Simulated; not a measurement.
Single-point calculation of Al

The run: single-point calculation of Al (C2/m, 1 atom in the cell). Method and program: DFT PBE, scalar-relativistic, plane waves, PAW, no spin polarisation.

The structure derives from an entry of the Crystallography Open Database. It belongs to a series of runs on one base structure; here: band edges of the strained film's bulk. Figures and captions count atoms from 1; the log counts them from 0 in places.

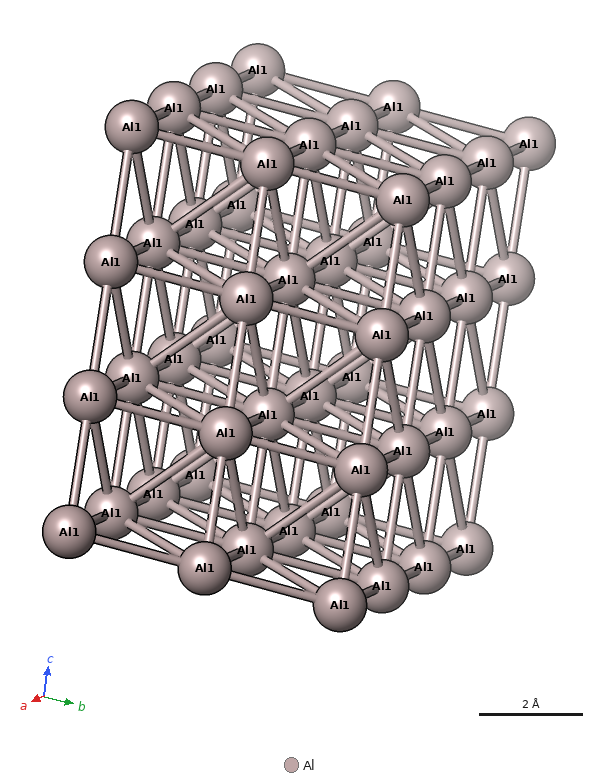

Figure 1. The input geometry (ball-and-stick view of the reduced cell, repeated 3 × 2 × 3, seen slightly off an axis; atoms are numbered from 1 in the order of the input). An atom can appear more than once, as a periodic image. Near neighbours in the periodic cell (some may lie outside the picture): Al has 12 Al at 2.82 to 2.87 Å.

### Input file
```yaml
crystal:
  lattice:
    - [2.8545390719, -5.5409e-05, 0.0177857928]
    - [-5.5409e-05, 2.8545390719, 0.0177857928]
    - [1.4398430824, 1.4398430824, 2.0230261632]
  atoms:
    - { symbol: Al, position: [0.0, 0.0, 0.0] }
basis:
  ecutwfc: 420
kpoints:
  mp_grid: { grid: [12, 12, 17] }
hamiltonian:
  xc: pbe
scf:
  occupations: { method: gaussian, width: 0.1 }
output:
  forces: true
  stress: true
  eigenvalues: true
  write_density: true
  write_potential: true
  elf: true
  volumetric_format: npy
```

Launched with:
```bash
dft run input.yaml --threads 1 --pin off --max-ram 2560MiB --backend cpu --events-out ev --progress --plain --runs-dir out
```

### The program's output
```
Engine: dft, x86_64-unknown-linux-gnu
Pseudopotentials: kind: paw
Pseudopotential: Al, paw, valence charge 3, recommended cutoff 420 eV (normal), Al.paw
Functional definition: PBE
  parameter kappa = 0.804
  parameter beta = 0.06672455060314922
  exchange = pbe_x(kappa = kappa, mu = beta*pi^2/3)
  correlation = pbe_c(beta = beta)
Crystal: 1 atoms, lattice volume = 16.338 Å³
Basis set: ecut = 420 eV, 331 PW (Γ), exchange–correlation on 40×40×40 points (8 copies of the dense FFT grid, shifted against one another)
Bands: 6, of which v1, the nominal top of the filled ones, is band 2 counted from 1 (1 counted from 0)
Symmetry: 4 space group operations
Space group: C2/m (ITA 12), of the structure as read, at distance tolerance 2.5e-5 Å
k-points: 667 of 2448
Non-local potential: Al, projectors of the file, l = 0: 2, l = 1: 2, l = 2: 1
PAW form: soft (Blöchl's): semilocal exchange-correlation on the pseudo side does not see the compensation charge
PAW one-centre angular grid: Al, 110 points (default); XC on 64 Gauss nodes
Initial density: superposition of atomic densities (neutral atoms: chi_scale 0, normalization atom), corrected by the library's trained network
Initial wavefunctions: pseudopotential atomic-orbital guess
Functional: x = pbe(κ = 0.804, μ = 0.2195149727645171), c = pbe(β = 0.06672455060314922)
SCF iter   1: F=—  HF=-537.503923 eV  |F-HF|=—  |Δ(HF+E_count)|=         —  Δρ=5.43e-4  dr2=2.44e-5  ethr=1.77e-3  ⟨swp⟩=4.7  Hψ=33991  notcnv=0
preconditioner: auto → none  [metal: Δε(μ)=0.007 eV  Ē_g=13.278 eV  σ=0.100 eV  W_gap=0.04  n_scr=0 (ndim 8)  ℏωp=15.9 eV  f_vac=0.000  D(μ)=0.46/eV (n_scr^D=0)]
SCF iter   2: F=—  HF=-537.503960 eV  |F-HF|=—  |Δ(HF+E_count)|=   3.69e-5  Δρ=2.65e-4  dr2=4.94e-6  ethr=8.15e-7  ⟨swp⟩=2.0  Hψ=10149  notcnv=0  defer=1
iter 3 did not close the SCF: its close was put off for the readings that it lacked (scf_convergence_deferred on its scf_iter line)
SCF iter   3: F=-537.503970 eV  HF=-537.503970 eV  |F-HF|=2.69e-8  |Δ(HF+E_count)|=   9.67e-6  Δρ=1.82e-5  dr2=2.99e-8  ethr=1.65e-7  ⟨swp⟩=1.6  Hψ=4173  notcnv=0  defer=1
iter 4 did not close the SCF: its close was put off for the readings that it lacked (scf_convergence_deferred on its scf_iter line)
SCF iter   4: F=-537.503970 eV  HF=-537.503970 eV  |F-HF|=4.25e-10  |Δ(HF+E_count)|=   2.60e-8  Δρ=4.24e-6  dr2=2.22e-9  ethr=9.96e-10  ⟨swp⟩=1.0  Hψ=3725  notcnv=0  defer=1
iter 5 did not close the SCF: its close was put off for the readings that it lacked (scf_convergence_deferred on its scf_iter line)
SCF iter   5: F=-537.503970 eV  HF=-537.503970 eV  |F-HF|=1.14e-13  |Δ(HF+E_count)|=  4.99e-10  Δρ=1.86e-7  dr2=4.74e-12  ethr=7.42e-11  ⟨swp⟩=1.0  Hψ=3698  notcnv=0  defer=1
SCF iter   6: F=-537.503970 eV  HF=-537.503970 eV  |F-HF|=1.14e-13  |Δ(HF+E_count)|=  1.14e-13  Δρ=1.57e-8  dr2=3.37e-14  ethr=1.00e-12  ⟨swp⟩=4.0  Hψ=14964  notcnv=0
SCF 1 converged in 6 iterations: F = -537.503970 eV  dr2 = 3.37e-14
  greatest PAW one-centre occupation: 0.446 electrons in one spin orbital (limit 2), on the Al atom at site 0 (counted from 0), in its partial waves of l = 0
SCF converged after 6 iterations
Free energy (F): -537.503970 eV
Harris-Foulkes:  -537.503970 eV  (|F-HF|=1.14e-13)
Internal energy: -537.501679 eV  (E = F + TS)
E sigma→0 (E₀):  -537.502824 eV
Entropy (-TS):   -0.002291 eV (-2.291 meV/atom)
Fermi energy:    8.017712 eV
--- Per-component energies (eV) ---
  E_band       = 10.793688
  E_kinetic    = 22.916561
  E_local      = 10.045923  (includes V_loc(G=0)·N_el)
  E_nonlocal   = 10.333359
  E_hartree    = 0.106626
  E_xc         = -39.796412
  E_vxc        = -29.041505  (∫ρ·V_xc dr)
  E_paw        = -467.353326  (= ΣΔE_a)
  E_vpaw       = -3.673900  (= ΣTr[D̂ρ^β])
  E_aug_tail   = -0.000002  (compensation charges beyond the density's cutoff)
  E_ewald      = -73.754408
  E_smearing   = -0.002291  (= −TS)
  E_closure    = -0.000000  (closes the sum)
  Σ components = -537.503970   (vs F -537.503970, Δ=0.00e0)
--- Forces (eV/Å), atoms counted from 1 ---
  atom   1  Al     0.00000000     0.00000000     0.00000000
  max |Σ_I F_I| component: 0.00e0 eV/Å
--- Stress (GPa, compression-positive) ---
        1.170206      -0.039827      -0.017606
       -0.039827       1.170206      -0.017606
       -0.017606      -0.017606      -0.014998
  P = ⅓ Tr σ = 0.7751 GPa (7.751 kbar)
--- Band table (eV; the first three rows and the last of 667) ---
  k-point 0: bands = ["-3.1482", "20.3567", "20.5908", "20.9193", "21.9822", "22.2568"]
  k-point 1: bands = ["-3.0209", "19.3956", "19.5284", "19.9850", "21.9497", "23.4852"]
  k-point 2: bands = ["-2.6398", "17.9892", "18.1092", "18.5057", "21.2140", "23.2731"]
  k-point 666: bands = ["5.1026", "6.4293", "12.5339", "13.4756", "14.5799", "17.5162"]
```

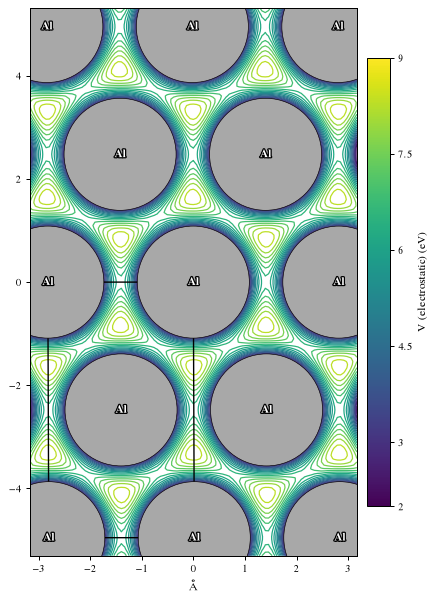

Figure 2. Electrostatic potential (local pseudopotential plus Hartree) felt by an electron on the (011) plane of the conventional cell. Grey discs, where drawn, cover atomic cores. The section cuts through Al sites. Outside the cores the potential energy rises away from the atoms and is highest about 1.6 Å from the nearest atoms; outside the discs it spans about 6 eV, and its zero is arbitrary. In a PAW calculation such maps are meaningful between the atoms, not at the nuclei.

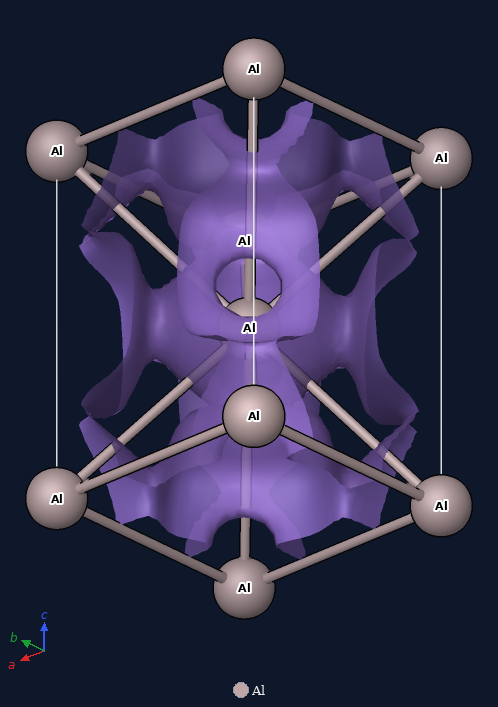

Figure 3. Isosurface of the ELF at 0.55 (purple), seen at an oblique angle. Only the valence region is drawn (cores and ρ < 0.01 e/Å³ removed). Sticks mark near contacts. The outline is the cell set on symmetry axes. Profiles from the grid: Al–Al (2.82 Å): the ELF peaks at about 0.65 between the atoms. Al–Al (2.87 Å): the ELF is about 0.60 at the midpoint, which marks nearly free electrons, as in a simple metal.

### Key numbers

| quantity | value |
| --- | --- |
| outcome | converged |
| space group (tolerance 0.01 Å) | C2/m (12) |
| electrons treated | 3 |
| free energy | −537.5040 eV |
| Fermi energy | 8.018 eV |
| gap on the k-point mesh | none (metallic) |
| pressure | 0.78 GPa |
| largest force (length of the vector) | under 0.001 eV/Å |
| hardware | 1 thread of AMD EPYC (Zen 3), 189 GiB of memory available, shared host |
| wall time | 9.9 s |
| peak memory | 0.38 GiB |
